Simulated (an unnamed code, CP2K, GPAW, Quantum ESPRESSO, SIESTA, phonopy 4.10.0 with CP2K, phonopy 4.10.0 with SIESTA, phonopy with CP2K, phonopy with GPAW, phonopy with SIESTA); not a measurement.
# Sn (I4_1/amd): modes at Γ in several programs, part 2 of 2

Wanted: relaxed cell and Γ modes of Sn (I4_1/amd), from more than one program.

GPAW 26.7.0; DFT LDA, scalar-relativistic, plane waves, GPAW PAW setups (first level; the others are named where they enter).

So far, highest optical zone-centre mode (no LO-TO term) (cm⁻¹): step 6 (from forces to phonons, GPAW LDA (own cell)) 134.

**9. From forces to phonons, CP2K LDA DZVP-MOLOPT-SR-GTH (own cell)**

Level of this step: DFT LDA, Gaussian and plane waves, DZVP-MOLOPT-SR-GTH basis, GTH pseudopotentials (phonopy 4.10.0 with CP2K).

phonons.py reads:

```python
import numpy as np
import phonopy

ph = phonopy.load('phonopy_disp.yaml', produce_fc=False, is_nac=False)
f = np.load('forces.npy')
ph.forces = f - f.mean(axis=1, keepdims=True)
ph.produce_force_constants()
ph.symmetrize_force_constants()
ph.run_qpoints([[0, 0, 0]])
print('THz', np.round(ph.qpoints.frequencies[0], 3))
ph.set_irreps([0, 0, 0], degeneracy_tolerance=0.05)
ph.show_irreps()
```

Launch:

```sh
> python phonons.py
```

Output:

```text
THz [-0.     0.     0.     1.44   3.856  3.856]

-------------------------------
  Irreducible representations
-------------------------------
q-point: [0. 0. 0.]
Point group: 4/mmm
Point group at q-point: 4/mmm

Original rotation matrices:

     1         2         3         4         5         6
 --------  --------  --------  --------  --------  --------
  1  0  0   0  1  0   0  1 -1   1  0 -1  -1  0  0   0 -1  0
  0  1  0   0  1 -1   1  0 -1   1  0  0  -1  0  1  -1  0  0
  0  0  1  -1  1  0   0  0 -1   1 -1  0  -1  1  0   0  0 -1

     7         8         9        10        11        12
 --------  --------  --------  --------  --------  --------
  0 -1  1  -1  0  1  -1  0  0   0 -1  0   0 -1  1  -1  0  1
  0 -1  0   0 -1  1   0 -1  0   0 -1  1  -1  0  1  -1  0  0
  1 -1  0   0  0  1   0  0 -1   1 -1  0   0  0  1  -1  1  0

    13        14        15        16
 --------  --------  --------  --------
  1  0  0   0  1  0   0  1 -1   1  0 -1
  1  0 -1   1  0  0   0  1  0   0  1 -1
  1 -1  0   0  0  1  -1  1  0   0  0 -1

Transformation matrix:

-0.500  0.500  0.500
 0.500 -0.500  0.500
 0.500  0.500 -0.500

Rotation matrices after transformation matrix:

     E        C4        C2        C4        C2'      C2''
 --------  --------  --------  --------  --------  --------
  1  0  0   0 -1  0  -1  0  0   0  1  0   1  0  0   0 -1  0
  0  1  0   1  0  0   0 -1  0  -1  0  0   0 -1  0  -1  0  0
  0  0  1   0  0  1   0  0  1   0  0  1   0  0 -1   0  0 -1

    C2'      C2''        i        S4        sgh       S4
 --------  --------  --------  --------  --------  --------
 -1  0  0   0  1  0  -1  0  0   0  1  0   1  0  0   0 -1  0
  0  1  0   1  0  0   0 -1  0  -1  0  0   0  1  0   1  0  0
  0  0 -1   0  0 -1   0  0 -1   0  0 -1   0  0 -1   0  0 -1

    sgv       sgd       sgv       sgd
 --------  --------  --------  --------
 -1  0  0   0  1  0   1  0  0   0 -1  0
  0  1  0   1  0  0   0 -1  0  -1  0  0
  0  0  1   0  0  1   0  0  1   0  0  1

Character table:

  1 (  -0.000): Not found. Try adjusting tolerance value in IRREPS.
    ( 3,   0.0) ( 1,   0.0) ( 1, 180.0) ( 1,   0.0) ( 1, 180.0) ( 1, 180.0)
    ( 1, 180.0) ( 1, 180.0) ( 3, 180.0) ( 1, 180.0) ( 1,   0.0) ( 1, 180.0)
    ( 1,   0.0) ( 1,   0.0) ( 1,   0.0) ( 1,   0.0)

  4 (   1.440): B1g
    ( 1,   0.0) ( 1, 180.0) ( 1,   0.0) ( 1, 180.0) ( 1,   0.0) ( 1, 180.0)
    ( 1,   0.0) ( 1, 180.0) ( 1,   0.0) ( 1, 180.0) ( 1,   0.0) ( 1, 180.0)
    ( 1,   0.0) ( 1, 180.0) ( 1,   0.0) ( 1, 180.0)

  5 (   3.856): Eg
    ( 2,   0.0) ( 0,   0.0) ( 2, 180.0) ( 0,   0.0) ( 0,   0.0) ( 0,   0.0)
    ( 0,   0.0) ( 0,   0.0) ( 2,   0.0) ( 0,   0.0) ( 2, 180.0) ( 0,   0.0)
    ( 0,   0.0) ( 0,   0.0) ( 0,   0.0) ( 0,   0.0)
```

Worked out from the results:

```
highest optical zone-centre mode (no LO-TO term) : 128.6 cm⁻¹
lowest optical zone-centre mode                  : 48.05 cm⁻¹
```

No LO-TO term; unit eigenvectors of the mass-weighted matrix. Modes at Γ:

```tsv
mode	frequency (cm⁻¹)
1	0.0
2	0.0
3	0.0
4	48.0
5	128.6
6	128.6
```

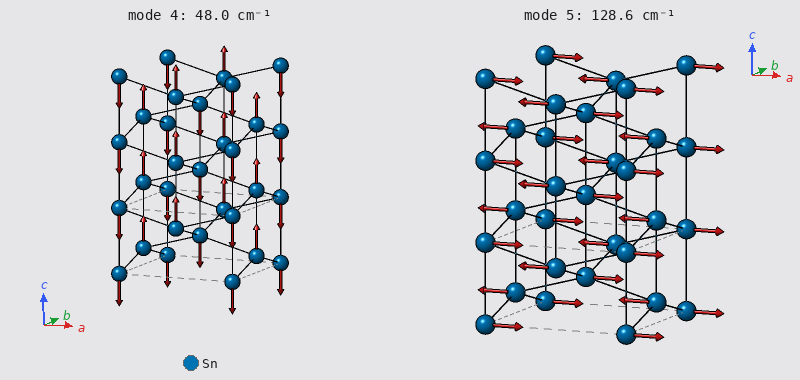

Displacement patterns of modes 4 and 5 at Γ; arrows are exaggerated. 1×1×3 conventional cells are drawn. Some periodic images of atoms are drawn too.

The highest optical mode goes from 134 cm⁻¹ in the first level to 129 cm⁻¹, in a cell 0.1 % smaller.

**10. The two compared: GPAW LDA 500 (own cell) and CP2K LDA DZVP-MOLOPT-SR-GTH 800 (own cell)**

Modes are matched by rank at each shared wavevector, so modes of unlike symmetry can be paired where their order differs.

Numbers from this step:

```yaml
root_mean_square_difference: 4.31 cm⁻¹
largest_difference: 4.9 cm⁻¹
```

Mode numbers are those of the first run; the acoustic modes at Γ are left out. Frequencies side by side, by row:

```tsv
q (reciprocal lattice)	mode	GPAW LDA 500 (own cell) (cm⁻¹)	CP2K LDA DZVP-MOLOPT-SR-GTH 800 (own cell) (cm⁻¹)
0 0 0	4	45.26	48.05
0 0 0	5	133.5	128.6
0 0 0	6	133.5	128.6
```

The largest difference on the solved modes is 4.9 cm⁻¹, 3.7 % of the first level's highest frequency, between 134 and 129 cm⁻¹ as paired by rank.

**11. Displaced cells, SIESTA LDA TZP**

Strictly confined atomic orbitals (TZP) keep the basis small; forces then carry an error of the basis and a ripple from the real-space grid.

This step: DFT LDA, numerical atomic orbitals (TZP), PseudoDojo norm-conserving pseudopotentials converted to PSML (SIESTA 5.4.2).

forces.py reads:

```python
import os
import numpy as np
from ase.io import read, write
from ase.units import Rydberg
from ase.calculators.siesta import Siesta
from ase.calculators.siesta.parameters import Species
from glob import glob

def calculator(label):
    return Siesta(label='siesta', directory=label, command='mpirun -n 4 siesta < PREFIX.fdf > PREFIX.out', xc='PW92', basis_set='TZP',
                  energy_shift=0.02 * Rydberg, mesh_cutoff=800 * Rydberg, spin='non-polarized', pseudo_path=os.path.abspath('pseudo'), symlink_pseudos=True,
                  species=[Species(symbol=e, basis_set='TZP', pseudopotential=e + '.psml') for e in ['Sn']],
                  fdf_arguments={'kgrid.MonkhorstPack': ['16 0 0 0.0', '0 16 0 0.0', '0 0 16 0.0'], 'SCF.DM.Tolerance': 1e-6, 'MaxSCFIterations': 200, 'SCF.MustConverge': True,
                                 'ElectronicTemperature': '0.1 eV', 'SCF.Mixer.Weight': 0.2, 'SCF.Mixer.History': 8, 'Diag.ParallelOverK': True,
                                 'Grid.CellSampling': ['0.5 0.5 0.0', '0.5 0.0 0.5', '0.0 0.5 0.5']})

forces = []
for name in sorted(glob('POSCAR-*')):
    atoms = read(name, format='vasp')
    atoms.calc = calculator(name.replace('POSCAR', 'disp'))
    forces.append(atoms.get_forces())
    print(name, 'energy', round(atoms.get_potential_energy(), 6), 'eV  largest force', round(float(abs(forces[-1]).max()), 5), 'eV/A', flush=True)
np.save('forces.npy', np.array(forces))
```

POSCAR reads:

```
Sn
 1.0000000000000000
    -2.8835509999999998    2.8835509999999998    1.5675775999999999
     2.8835509999999993   -2.8835510000000006    1.5675776000000001
     2.8835510000000002    2.8835510000000011   -1.5675775999999999
 Sn 
   2
Direct
  0.7499999999999999  0.2500000000000001  0.4999999999999999
 -0.0000000000000000  0.0000000000000000  0.0000000000000000
```

displace.py reads:

```python
import phonopy
from phonopy.interface.calculator import read_crystal_structure, write_supercells_with_displacements

cell, info = read_crystal_structure('POSCAR', interface_mode='vasp')
ph = phonopy.Phonopy(cell, supercell_matrix=[1, 1, 1], primitive_matrix='P')
ph.generate_displacements(distance=0.01)
write_supercells_with_displacements('vasp', ph.supercell, ph.supercells_with_displacements)
ph.save('phonopy_disp.yaml')
print(len(ph.supercells_with_displacements), 'displaced supercells of', len(ph.supercell), 'atoms')
```

Launch:

```sh
> python displace.py
> python forces.py
```

Output:

```text
POSCAR-001 energy -4273.412041 eV  largest force 0.03052 eV/A
```

Worked out from the results:

- net force left over, by displaced cell: 1.90e-4 eV/Å

The largest force component is 0.031 eV/Å.

**12. From forces to phonons, SIESTA LDA TZP**

phonons.py is that of step 9.

Launch:

```sh
> python phonons.py
```

Output:

```text
THz [-0.     0.     0.     1.014  4.355  4.355]

-------------------------------
  Irreducible representations
-------------------------------
q-point: [0. 0. 0.]
Point group: 4/mmm
Point group at q-point: 4/mmm

Original rotation matrices:

     1         2         3         4         5         6
 --------  --------  --------  --------  --------  --------
  1  0  0   0  1  0   0  1 -1   1  0 -1  -1  0  0   0 -1  0
  0  1  0   0  1 -1   1  0 -1   1  0  0  -1  0  1  -1  0  0
  0  0  1  -1  1  0   0  0 -1   1 -1  0  -1  1  0   0  0 -1

     7         8         9        10        11        12
 --------  --------  --------  --------  --------  --------
[...]
13        14        15        16
 --------  --------  --------  --------
  1  0  0   0  1  0   0  1 -1   1  0 -1
  1  0 -1   1  0  0   0  1  0   0  1 -1
  1 -1  0   0  0  1  -1  1  0   0  0 -1

Transformation matrix:

-0.500  0.500  0.500
 0.500 -0.500  0.500
 0.500  0.500 -0.500

Rotation matrices after transformation matrix:

     E        C4        C2        C4        C2'      C2''
 --------  --------  --------  --------  --------  --------
[...]
C2'      C2''        i        S4        sgh       S4
 --------  --------  --------  --------  --------  --------
[...]
0  1  0   1  0  0   0 -1  0  -1  0  0   0  1  0   1  0  0
  0  0 -1   0  0 -1   0  0 -1   0  0 -1   0  0 -1   0  0 -1

    sgv       sgd       sgv       sgd
 --------  --------  --------  --------
 -1  0  0   0  1  0   1  0  0   0 -1  0
  0  1  0   1  0  0   0 -1  0  -1  0  0
  0  0  1   0  0  1   0  0  1   0  0  1

Character table:

  1 (  -0.000): Not found. Try adjusting tolerance value in IRREPS.
    ( 3,   0.0) ( 1,   0.0) ( 1, 180.0) ( 1,   0.0) ( 1, 180.0) ( 1, 180.0)
    ( 1, 180.0) ( 1, 180.0) ( 3, 180.0) ( 1, 180.0) ( 1,   0.0) ( 1, 180.0)
    ( 1,   0.0) ( 1,   0.0) ( 1,   0.0) ( 1,   0.0)

  4 (   1.014): B1g
    ( 1,   0.0) ( 1, 180.0) ( 1,   0.0) ( 1, 180.0) ( 1,   0.0) ( 1, 180.0)
    ( 1,   0.0) ( 1, 180.0) ( 1,   0.0) ( 1, 180.0) ( 1,   0.0) ( 1, 180.0)
    ( 1,   0.0) ( 1, 180.0) ( 1,   0.0) ( 1, 180.0)

  5 (   4.355): Eg
    ( 2,   0.0) ( 0,   0.0) ( 2, 180.0) ( 0,   0.0) ( 0,   0.0) ( 0,   0.0)
    ( 0,   0.0) ( 0,   0.0) ( 2,   0.0) ( 0,   0.0) ( 2, 180.0) ( 0,   0.0)
    ( 0,   0.0) ( 0,   0.0) ( 0,   0.0) ( 0,   0.0)
```

Worked out from the results:

| Property | Result |
| --- | --- |
| highest optical zone-centre mode (no LO-TO term) | 145.3 cm⁻¹ |
| lowest optical zone-centre mode | 33.83 cm⁻¹ |

No LO-TO term; unit eigenvectors of the mass-weighted matrix. Modes at Γ:

```tsv
mode	frequency (cm⁻¹)
1	0.0
2	0.0
3	0.0
4	33.8
5	145.3
6	145.3
```

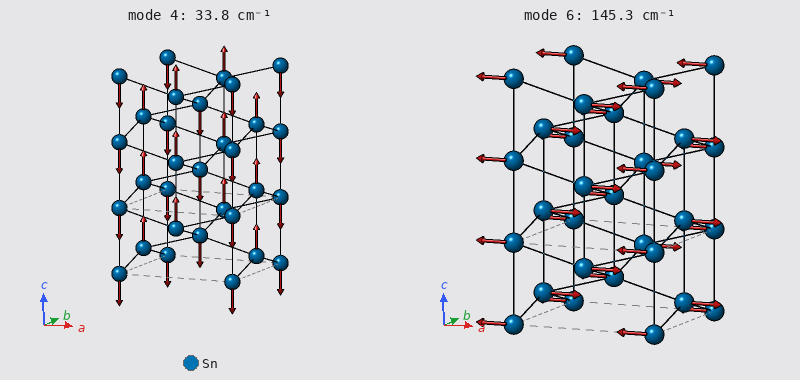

Displacement patterns of modes 4 and 6 at Γ; arrows are exaggerated. 1×1×3 conventional cells are drawn. Some periodic images of atoms are drawn too.

The highest optical mode goes from 134 cm⁻¹ in the first level to 145 cm⁻¹ in the same cell.

**13. Side by side: GPAW LDA 500 (own cell) and SIESTA LDA TZP**

Modes are paired by rank here, not by symmetry.

Numbers from this step:

* root-mean-square difference: 11.64 cm⁻¹
* largest difference: 11.74 cm⁻¹

Mode numbers are those of the first run; the acoustic modes at Γ are left out. Frequencies side by side, by row:

```tsv
q (reciprocal lattice)	mode	GPAW LDA 500 (own cell) (cm⁻¹)	SIESTA LDA TZP (cm⁻¹)
0 0 0	4	45.26	33.83
0 0 0	5	133.5	145.3
0 0 0	6	133.5	145.3
```

The largest difference on the solved modes is 11.7 cm⁻¹, 8.8 % of the first level's highest frequency, between 134 and 145 cm⁻¹ as paired by rank. With one functional a miss of this size is no scatter between programs: it points to the atomic-orbital basis or the pseudopotentials of the second run.

**14. All levels side by side**

Results are set side by side.

Optical modes at the zone centre, no LO-TO term. Levels:

```tsv
level	volume (Å³/atom)	highest (cm⁻¹)	median (cm⁻¹)	lowest optical (cm⁻¹)	imaginary modes
GPAW LDA 500 (own cell)	26.07	133.5	133.5	45.3	0
CP2K LDA DZVP-MOLOPT-SR-GTH 800 (own cell)	26.05	128.6	128.6	48	0
SIESTA LDA TZP	26.07	145.3	145.3	33.8	0
```

The highest mode spans 128.6 to 145.3 cm⁻¹ over the rows.

**15. Outcome**

```yaml
space_group_after_relaxation: I4_1/amd
highest_and_lowest_optical_mode_gpaw_lda_500_own_cell: 134 and 45 cm⁻¹
highest_and_lowest_optical_mode_cp2k_lda_dzvp_molopt_sr_gth_800_own_cell: 129 and 48 cm⁻¹
highest_and_lowest_optical_mode_siesta_lda_tzp: 145 and 34 cm⁻¹
highest_optical_zone_centre_mode_no_lo_to_term_first_level: 133.5 cm⁻¹
```

With GPAW LDA the optical modes of Sn at the zone centre run from 45 to 134 cm⁻¹, so it is stable at Γ. In the first level's cell, SIESTA LDA TZP misses GPAW LDA 500 by 8.7 % of its highest frequency (root mean square). Each in its own relaxed cell, CP2K LDA DZVP-MOLOPT-SR-GTH 800 misses GPAW LDA 500 by 3.2 % of its highest frequency (root mean square). CP2K LDA DZVP-MOLOPT-SR-GTH 800 (own cell) and SIESTA LDA TZP stand 12 % apart by the same measure. The levels ran on unlike k meshes (14×14×14 and 16×16×16), which enters the differences in a metal. Where modes are paired by rank, a crossing of modes can hide larger changes than these shares show. No phonons were obtained from Quantum ESPRESSO LDA. No row of the table has an imaginary mode at the zone centre; other wavevectors were not solved. These are harmonic frequencies at zero temperature: anharmonic shifts and linewidths and thermal expansion are left out. In a metal the frequencies hang on the k mesh and the smearing, most of all near Kohn anomalies. The unnamed code's run uses PAW files made for PBE under another functional. The structure comes from a database and need not be the phase that is stable at ambient conditions. The electrons are smeared by 0.0999611 and 0.1 eV in the forces, which acts like an electron temperature; in a metal or semimetal, modes can move by several per cent with it and with the k mesh.

[Host names and launcher messages were left out of these logs when they were recorded.]

[Logs are printed without paths, hosts, clocks, repeated set-up lines and the standing remarks that a program may print on its own settings, such as how far it seeks lower states.]

[Hosts, paths, dates, database ids (printed as entryN), source tags and the programs' standing remarks are cut or masked in the printed files.]

[This study's Quantum ESPRESSO runs used version 7.5.]
